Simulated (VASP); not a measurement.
# MnS (Rambergite): magnetic orders, part 4 of 5

Is MnS (Rambergite) a ferromagnet or an antiferromagnet at this level? The start is a cell from a database of measured crystal structures.

VASP 6.6.1, plane waves and PAW; the level of theory is named at each step.

Still holding for the runs below: The magnetic state follows from one typed start and may not be the lowest.

So far, largest spin moment in the PAW sphere (μB): step 2 (magnetic order, 4 atoms, start order ferro) 4.57; step 4 (magnetic order, 4 atoms, start order antiferro) 4.51; step 5 (magnetic order, 8 atoms, start order antiferro q=(0,1/2,1/2)) 4.49; step 6 (magnetic order, 8 atoms, start order antiferro q=(0,0,1/2)) 4.54; step 7 (magnetic order, 8 atoms, start order antiferro q=(0,1/2,0) (run 2)) 4.50.

The database entry behind the starting cell differs from later determinations by our own check (about 0.3 % short against later determinations), so it need not match the best structure at ambient conditions.

## (8) Spin-orbit coupling, axis [0.0, 0.0, 1.0]

This step: PBEsol, DFT+U (Mn d 4 eV), spin-orbit coupling, spin-polarised from an antiferromagnetic start; plane waves and PAW (Mn_pv, S) (VASP 6.6.1).

SAXIS turns the moments; symmetry is off, so that every direction uses the same k-points.

The input, INCAR:

```
SYSTEM = MnS
PREC = Accurate
ENCUT = 350
EDIFF = 1E-07
NELM = 150
ISMEAR = -1
SIGMA = 0.1
LREAL = .FALSE.
ALGO = Normal
GGA = PS
LNONCOLLINEAR = .TRUE.
MAGMOM = 0 0 4.48 0 0 -4.48 0 0 -4.48 0 0 4.48 0 0 0.001 0 0 -0.001 0 0 -0.001 0 0 0.001
NBANDS = 94
GGA_COMPAT = .FALSE.
LASPH = .TRUE.
LSORBIT = .TRUE.
LORBMOM = .TRUE.
ISYM = -1
LDAU = .TRUE.
LDAUTYPE = 2
LDAUL = 2 -1
LDAUU = 4 0
LDAUJ = 0 0
LDAUPRINT = 1
LMAXMIX = 4
LORBIT = 11
LWAVE = .FALSE.
LCHARG = .FALSE.
KPAR = 4
AMIX = 0.2
BMIX = 1E-04
AMIX_MAG = 0.8
BMIX_MAG = 1E-04
SAXIS = 0 0 1
ISIF = 0
```

The input, POSCAR:

```
MnS
1.0
    3.9760000000      0.0000000000      0.0000000000
   -3.9760000000      6.8866340108      0.0000000000
    0.0000000000      0.0000000000      6.4320000000
Mn S
4 4
Direct
    0.3333333333      0.3333333334      0.0000000000
    0.3333333333      0.8333333333      0.0000000000
    0.6666666667      0.1666666666      0.5000000000
    0.6666666667      0.6666666666      0.5000000000
    0.3333333333      0.3333333334      0.3850000000
    0.3333333333      0.8333333333      0.3850000000
    0.6666666667      0.1666666666      0.8850000000
    0.6666666667      0.6666666666      0.8850000000
```

The input, KPOINTS:

```
Automatic mesh
0
Gamma
8 4 4
0 0 0
```

The projector-augmented-wave data sets are Mn_pv and S (PBE family, release 64).

Command:

```bash
> mpirun -np 4 vasp_ncl
```

Log:

```text
[... set-up lines as in an earlier step ...]
 entering main loop
       N       E                     dE             d eps       ncg     rms          rms(c)
DAV:   1     0.753882755970E+03    0.75388E+03   -0.33907E+04 28304   0.128E+03
DAV:   2     0.445224749352E+02   -0.70936E+03   -0.67968E+03 25734   0.408E+02
DAV:   3    -0.484467716323E+02   -0.92969E+02   -0.90222E+02 32658   0.139E+02
DAV:   4    -0.540310247018E+02   -0.55843E+01   -0.55553E+01 29300   0.324E+01
DAV:   5    -0.541642074725E+02   -0.13318E+00   -0.13291E+00 29450   0.610E+00    0.199E+01
DAV:   6    -0.547387376838E+02   -0.57453E+00   -0.15905E+01 31270   0.303E+01    0.190E+01
DAV:   7    -0.547970122290E+02   -0.58275E-01   -0.54372E+00 31272   0.161E+01    0.172E+01
DAV:   8    -0.547805913735E+02    0.16421E-01   -0.16985E+00 26684   0.616E+00    0.101E+01
DAV:   9    -0.547774948083E+02    0.30966E-02   -0.11295E-01 27730   0.333E+00    0.686E+00
DAV:  10    -0.547735056206E+02    0.39892E-02   -0.12396E-01 28306   0.196E+00    0.104E+00
DAV:  11    -0.547697652665E+02    0.37404E-02   -0.52633E-02 26426   0.129E+00    0.589E-01
DAV:  12    -0.547684660600E+02    0.12992E-02   -0.21927E-02 25590   0.667E-01    0.337E-01
DAV:  13    -0.547690078854E+02   -0.54183E-03   -0.16234E-02 25684   0.681E-01    0.332E-01
DAV:  14    -0.547689292760E+02    0.78609E-04   -0.17307E-02 25452   0.572E-01    0.267E-01
DAV:  15    -0.547690433875E+02   -0.11411E-03   -0.20455E-02 25358   0.613E-01    0.211E-01
DAV:  16    -0.547687219605E+02    0.32143E-03   -0.12097E-02 25370   0.485E-01    0.115E-01
DAV:  17    -0.547686473466E+02    0.74614E-04   -0.10467E-02 25400   0.452E-01    0.101E-01
DAV:  18    -0.547684476942E+02    0.19965E-03   -0.56578E-03 25474   0.341E-01    0.718E-02
DAV:  19    -0.547685433324E+02   -0.95638E-04   -0.51843E-03 25364   0.330E-01    0.673E-02
DAV:  20    -0.547683715809E+02    0.17175E-03   -0.23740E-03 25426   0.230E-01    0.397E-02
DAV:  21    -0.547683326075E+02    0.38973E-04   -0.17651E-03 25480   0.199E-01    0.428E-02
DAV:  22    -0.547683112883E+02    0.21319E-04   -0.40444E-04 26914   0.924E-02    0.183E-02
DAV:  23    -0.547683026859E+02    0.86024E-05   -0.33876E-04 25976   0.893E-02    0.203E-02
DAV:  24    -0.547682987563E+02    0.39296E-05   -0.27079E-04 25400   0.817E-02    0.163E-02
DAV:  25    -0.547682948923E+02    0.38640E-05   -0.13760E-04 25388   0.553E-02    0.108E-02
DAV:  26    -0.547682968532E+02   -0.19609E-05   -0.14283E-04 25442   0.575E-02    0.122E-02
DAV:  27    -0.547682954242E+02    0.14290E-05   -0.10760E-04 25364   0.525E-02    0.112E-02
DAV:  28    -0.547682941978E+02    0.12263E-05   -0.10652E-04 25274   0.482E-02    0.849E-03
DAV:  29    -0.547682951284E+02   -0.93054E-06   -0.70608E-05 25262   0.399E-02    0.846E-03
DAV:  30    -0.547682947505E+02    0.37788E-06   -0.89923E-05 25196   0.465E-02    0.848E-03
DAV:  31    -0.547682924141E+02    0.23364E-05   -0.56370E-05 25190   0.371E-02    0.580E-03
DAV:  32    -0.547682921392E+02    0.27486E-06   -0.25254E-05 25424   0.244E-02    0.510E-03
DAV:  33    -0.547682915839E+02    0.55530E-06   -0.32606E-05 25274   0.286E-02    0.590E-03
DAV:  34    -0.547682915357E+02    0.48210E-07   -0.21240E-05 25196   0.230E-02    0.374E-03
DAV:  35    -0.547682910477E+02    0.48798E-06   -0.12134E-05 22828   0.172E-02    0.360E-03
DAV:  36    -0.547682906919E+02    0.35583E-06   -0.50086E-06 22488   0.112E-02    0.272E-03
DAV:  37    -0.547682906262E+02    0.65700E-07   -0.27143E-06 22396   0.803E-03    0.207E-03
DAV:  38    -0.547682906155E+02    0.10656E-07   -0.18341E-06 22328   0.661E-03    0.199E-03
DAV:  39    -0.547682906061E+02    0.94533E-08   -0.94883E-07 22334   0.472E-03
   1 F= -.54768291E+02 E0= -.54768290E+02  d E =-.506696E-06  mag=     0.0005    -0.0003     0.0000
```

Run time: 15 min. Hardware: 4 MPI ranks of Intel Xeon 6975P-C (Granite Rapids), shared host; peak memory 6 GiB; 59 min of CPU time.

Parts of OUTCAR (step 8):

```text
   k-points           NKPTS =    128   k-points in BZ     NKDIM =    128   number of bands    NBANDS=     94

   NELECT =      76.0000    total number of electrons

atom =   1  type =  1  l = 2

 onsite density matrix

spin component  1

  0.9323 -0.0000 -0.0000  0.0017  0.0000     -0.0000  0.0000 -0.0000  0.0000  0.0005
 -0.0000  0.9306 -0.0003 -0.0000  0.0001     -0.0000  0.0000  0.0000  0.0002  0.0000
 -0.0000 -0.0003  0.9352  0.0000  0.0005      0.0000 -0.0000 -0.0000  0.0000  0.0000
  0.0017 -0.0000  0.0000  0.9308 -0.0000     -0.0000 -0.0002 -0.0000 -0.0000  0.0000
  0.0000  0.0001  0.0005 -0.0000  0.9308     -0.0005 -0.0000 -0.0000 -0.0000 -0.0000

spin component  2

  0.0000  0.0047 -0.0007 -0.0000  0.0004     -0.0006  0.0000 -0.0000 -0.0047 -0.0000
 -0.0049  0.0000  0.0000 -0.0004 -0.0000      0.0000 -0.0006 -0.0087 -0.0000 -0.0049
  0.0000  0.0000  0.0000 -0.0074  0.0000      0.0000  0.0075 -0.0002 -0.0000 -0.0000
 -0.0000 -0.0004  0.0087  0.0000 -0.0049      0.0049  0.0000 -0.0000  0.0002  0.0000
  0.0004 -0.0000  0.0000  0.0046  0.0000      0.0000  0.0047  0.0007 -0.0000  0.0002

spin component  3

  0.0000 -0.0049  0.0000 -0.0000  0.0004      0.0006 -0.0000 -0.0000 -0.0049 -0.0000
  0.0047  0.0000  0.0000 -0.0004 -0.0000     -0.0000  0.0006 -0.0075 -0.0000 -0.0047
 -0.0007  0.0000  0.0000  0.0087  0.0000      0.0000  0.0087  0.0002  0.0000 -0.0007
 -0.0000 -0.0004 -0.0074  0.0000  0.0046      0.0047  0.0000  0.0000 -0.0002  0.0000
  0.0004 -0.0000  0.0000 -0.0049  0.0000      0.0000  0.0049  0.0000 -0.0000 -0.0002

spin component  4

  0.0557 -0.0000 -0.0000  0.0196 -0.0000      0.0000 -0.0002  0.0000 -0.0000 -0.0010
 -0.0000  0.0343  0.0007 -0.0000  0.0225      0.0002  0.0000 -0.0000 -0.0002 -0.0000
 -0.0000  0.0007  0.0657 -0.0000 -0.0009     -0.0000  0.0000  0.0000 -0.0000 -0.0000
  0.0196 -0.0000 -0.0000  0.0348 -0.0000      0.0000  0.0002  0.0000 -0.0000 -0.0002
 -0.0000  0.0225 -0.0009 -0.0000  0.0574      0.0010  0.0000  0.0000  0.0002  0.0000

 occupancies and eigenvectors

  o =  0.0204  v =  0.0049 -0.0000  0.0000  0.0028  0.0000  0.0002  0.8534 -0.0239 -0.0003 -0.5204      0.0000  0.0034  0.0084  0.0000  0.0048  0.0014 -0.0003  0.0000  0.0125  0.0002
  o =  0.0229  v = -0.0049 -0.0000  0.0000 -0.0028 -0.0000  0.0007  0.0042 -0.0003 -0.0011 -0.0123      0.0000 -0.0029  0.0086  0.0000 -0.0048  0.5137 -0.0003  0.0000 -0.8578  0.0002
  o =  0.0656  v = -0.0003 -0.0000  0.0000 -0.0084  0.0000 -0.0003 -0.0639 -0.9959 -0.0002 -0.0587      0.0000  0.0088 -0.0009 -0.0000 -0.0003  0.0177 -0.0001 -0.0017  0.0114 -0.0001
  o =  0.0673  v =  0.0018  0.0000  0.0000 -0.0033 -0.0000 -0.0028 -0.1085  0.0374 -0.0017 -0.1652      0.0000 -0.0039 -0.0054 -0.0000  0.0019  0.8395 -0.0000 -0.0002  0.5046  0.0001
  o =  0.0713  v = -0.0029  0.0000 -0.0000  0.0059  0.0000  0.0006 -0.5056  0.0775  0.0004 -0.8356      0.0000  0.0044 -0.0036  0.0000 -0.0031 -0.1757  0.0000  0.0000 -0.0957  0.0000
  o =  0.9297  v =  0.5467 -0.0002  0.0005 -0.7817 -0.0013  0.0000 -0.0014  0.0052  0.0000 -0.0049      0.0000 -0.1759  0.0133 -0.0004 -0.2426 -0.0049 -0.0000  0.0000 -0.0014 -0.0000
  o =  0.9305  v =  0.0997 -0.0022 -0.0003  0.0894  0.0016 -0.0000  0.0014  0.0059 -0.0000  0.0046      0.0000  0.7693  0.1064  0.0009 -0.6154  0.0044  0.0000  0.0000  0.0036  0.0000
  o =  0.9310  v = -0.0701 -0.0085  0.0004  0.3134 -0.0099 -0.0000  0.0041 -0.0080  0.0001 -0.0017      0.0000 -0.6111  0.0466 -0.0035 -0.7218 -0.0019 -0.0001  0.0001  0.0049  0.0000
  o =  0.9336  v = -0.8279  0.0003  0.0004 -0.5315  0.0002 -0.0000  0.0051  0.0048 -0.0000 -0.0030      0.0000  0.0266  0.0490  0.0001 -0.1697 -0.0032  0.0000 -0.0000  0.0060 -0.0000
  o =  0.9355  v = -0.0262  0.0002 -0.0033 -0.0124 -0.0004  0.0000  0.0103  0.0008 -0.0000 -0.0004      0.0000  0.0528 -0.9918 -0.0006 -0.1116  0.0007 -0.0000 -0.0000 -0.0089 -0.0000

atom =   2  type =  1  l = 2

 onsite density matrix

spin component  1

[...]
74       2.7906      1.00000
     75       2.8185      1.00000
     76       2.8473      1.00000
     77       6.2178      0.00000
     78       6.2203      0.00000
     79       6.3426      0.00000
     80       6.3453      0.00000
     81       6.6919      0.00000
    ...

 POSITION                                       TOTAL-FORCE (eV/Angst)
 -----------------------------------------------------------------------------------
     -0.00000      2.29554      0.00000        -0.000000      0.008072      0.231026
     -1.98800      5.73886      0.00000        -0.000091      0.008180      0.231261
      1.98800      1.14777      3.21600         0.000069     -0.008213      0.231095
      0.00000      4.59109      3.21600         0.000057     -0.007998      0.231031
     -0.00000      2.29554      2.47632         0.000199      0.032542     -0.231216
     -1.98800      5.73886      2.47632        -0.000043      0.032555     -0.230965
      1.98800      1.14777      5.69232         0.000018     -0.032714     -0.230996
      0.00000      4.59109      5.69232        -0.000209     -0.032425     -0.231237
 -----------------------------------------------------------------------------------
    total drift:                               -0.000495      0.000039     -0.002030

  FREE ENERGIE OF THE ION-ELECTRON SYSTEM (eV)
  ---------------------------------------------------
  free  energy   TOTEN  =       -54.7682906061 eV

  energy  without entropy=      -54.7682900994  energy(sigma->0) =      -54.76829035

 orbital moment (x)

 # of ion     p       d       tot
 ----------------------------------------
  1         0.000   0.000   0.000
  2        -0.000  -0.000  -0.000
  3         0.000   0.000   0.000
  4        -0.000  -0.000  -0.000
  5        -0.000   0.000  -0.000
  6        -0.000   0.000  -0.000
  7        -0.000   0.000  -0.000
  8         0.000   0.000   0.000
 ----------------------------------------
           -0.000   0.000   0.000

 orbital moment (y)

 # of ion     p       d       tot
 ----------------------------------------
  1         0.000   0.000   0.000
  2        -0.000  -0.000  -0.000
  3         0.000   0.000   0.000
  4        -0.000  -0.000  -0.000
  5        -0.000   0.000  -0.000
  6         0.000   0.000   0.000
  7        -0.000   0.000  -0.000
  8         0.000   0.000   0.000
 ----------------------------------------
           -0.000  -0.000  -0.000

 orbital moment (z)

 # of ion     p       d       tot
 ----------------------------------------
  1        -0.001   0.002   0.001
  2         0.001  -0.002  -0.001
  3         0.001  -0.002  -0.001
  4        -0.001   0.002   0.001
  5        -0.000   0.000  -0.000
  6         0.000   0.000   0.000
  7         0.000   0.000   0.000
  8        -0.000   0.000  -0.000
 ----------------------------------------
           -0.000  -0.000  -0.000

 Spin-Orbit-Coupling matrix elements
 Ion:    1  E_soc:     -0.0269689
 Ion:    2  E_soc:     -0.0269688
 Ion:    3  E_soc:     -0.0269688
 Ion:    4  E_soc:     -0.0269688
 Ion:    5  E_soc:     -0.0016939
 Ion:    6  E_soc:     -0.0016939
 Ion:    7  E_soc:     -0.0016939
 Ion:    8  E_soc:     -0.0016939

 magnetization (x)
# of ion       s       p       d       tot
------------------------------------------
    1        0.000   0.000   0.000   0.000
    2        0.000   0.000   0.000   0.000
    3        0.000   0.000   0.000   0.000
    4        0.000   0.000   0.000   0.000
    5        0.000  -0.000   0.000   0.000
    6       -0.000   0.000   0.000  -0.000
    7        0.000   0.000   0.000   0.000
    8       -0.000  -0.000   0.000  -0.000
--------------------------------------------------
tot          0.000   0.000   0.000   0.000

 magnetization (y)
# of ion       s       p       d       tot
------------------------------------------
    1        0.000  -0.000   0.002   0.002
    2       -0.000  -0.000  -0.002  -0.002
    3        0.000  -0.000   0.002   0.002
    4       -0.000  -0.000  -0.002  -0.002
    5        0.000  -0.000   0.000  -0.000
    6        0.000   0.000   0.000   0.000
    7       -0.000  -0.000   0.000  -0.000
    8        0.000   0.000   0.000   0.000
--------------------------------------------------
tot         -0.000  -0.000  -0.000  -0.000

 magnetization (z)
# of ion       s       p       d       tot
------------------------------------------
    1        0.032   0.045   4.402   4.479
    2       -0.032  -0.045  -4.402  -4.479
    3       -0.032  -0.045  -4.402  -4.479
    4        0.032   0.045   4.402   4.479
    5        0.000   0.001   0.000   0.001
    6       -0.000  -0.001   0.000  -0.001
    7       -0.000  -0.001   0.000  -0.001
    8        0.000   0.001   0.000   0.001
--------------------------------------------------
tot          0.000   0.000   0.000   0.000

[... 5 parts as in an earlier step ...]

[... 7 further parts left out ...]
[key lines of the parts left out:]
E-fermi :   4.5120
```

Numbers from this step:

- electronic cycles: 39
- free energy (TOTEN): -54.7683 eV
- Fermi energy: 4.512 eV
- moment of the cell, from the last line of the log: 5.10e-4, -2.68e-4, 1.00e-7 μB
- gap on the k-mesh: 2.671 eV
- least direct gap on the k-mesh: 2.758 eV

Orbital moment by atom:

| atom | x (μB) | y (μB) | z (μB) | size |
| --- | --- | --- | --- | --- |
| Mn1 | 0.0000 | 0.0000 | 0.0010 | 0.0010 |
| Mn2 | 0.0000 | 0.0000 | -0.0010 | 0.0010 |
| Mn3 | 0.0000 | 0.0000 | -0.0010 | 0.0010 |
| Mn4 | 0.0000 | 0.0000 | 0.0010 | 0.0010 |
| S5 | 0.0000 | 0.0000 | 0.0000 | 0.0000 |
| S6 | 0.0000 | 0.0000 | 0.0000 | 0.0000 |
| S7 | 0.0000 | 0.0000 | 0.0000 | 0.0000 |
| S8 | 0.0000 | 0.0000 | 0.0000 | 0.0000 |

On-site spin-orbit energy by atom:

| atom | on-site spin-orbit energy (eV) |
| --- | --- |
| Mn1 | -0.0270 |
| Mn2 | -0.0270 |
| Mn3 | -0.0270 |
| Mn4 | -0.0270 |
| S5 | -0.0017 |
| S6 | -0.0017 |
| S7 | -0.0017 |
| S8 | -0.0017 |

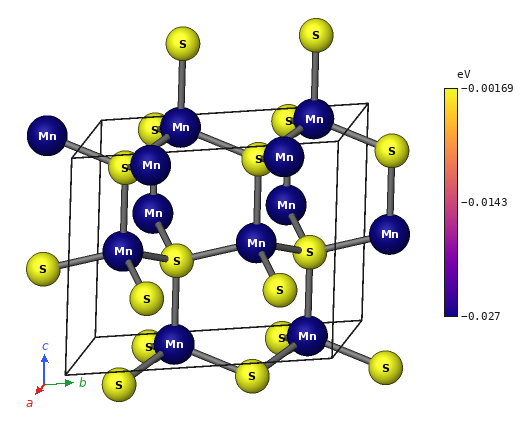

Atoms coloured by on-site spin-orbit energy. Some periodic images of atoms are drawn too.

Force by atom:

| atom | x (eV/Å) | y (eV/Å) | z (eV/Å) | size |
| --- | --- | --- | --- | --- |
| Mn1 | 0.000 | 0.008 | 0.231 | 0.231 |
| Mn2 | 0.000 | 0.008 | 0.231 | 0.231 |
| Mn3 | 0.000 | -0.008 | 0.231 | 0.231 |
| Mn4 | 0.000 | -0.008 | 0.231 | 0.231 |
| S5 | 0.000 | 0.033 | -0.231 | 0.233 |
| S6 | 0.000 | 0.033 | -0.231 | 0.233 |
| S7 | 0.000 | -0.033 | -0.231 | 0.233 |
| S8 | 0.000 | -0.032 | -0.231 | 0.233 |

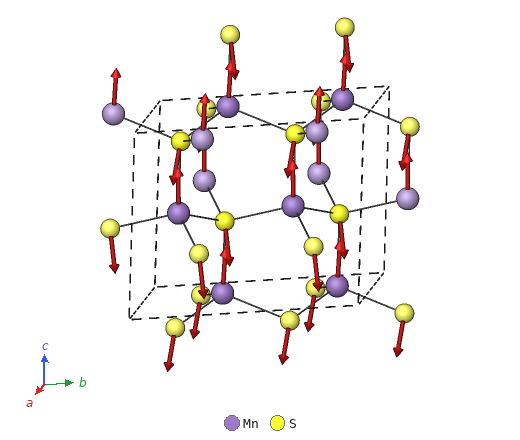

Force as arrows, the longest 0.233 eV/Å. Some periodic images of atoms are drawn too.

Spin moments are printed in the frame of SAXIS, so no table in Cartesian axes is made from them.

Energy at zero smearing: -54.76829 eV.

(Part 4 of 5 ends here.)

[Lines on the potential files, build, host, timing and source positions are cut from VASP's logs without a mark.]

[Logs are printed without paths, hosts, clocks, repeated set-up lines and the standing remarks that a program may print on its own settings, such as how far it seeks lower states.]

[Hosts, paths, dates, database ids (printed as entryN), source tags and the programs' standing remarks are cut or masked in the printed files.]

[Runs that stopped without an error message from VASP are left out.]

[In band tables of VASP the shares of atoms and orbitals are scaled to a sum of 1 inside the atoms' spheres.]
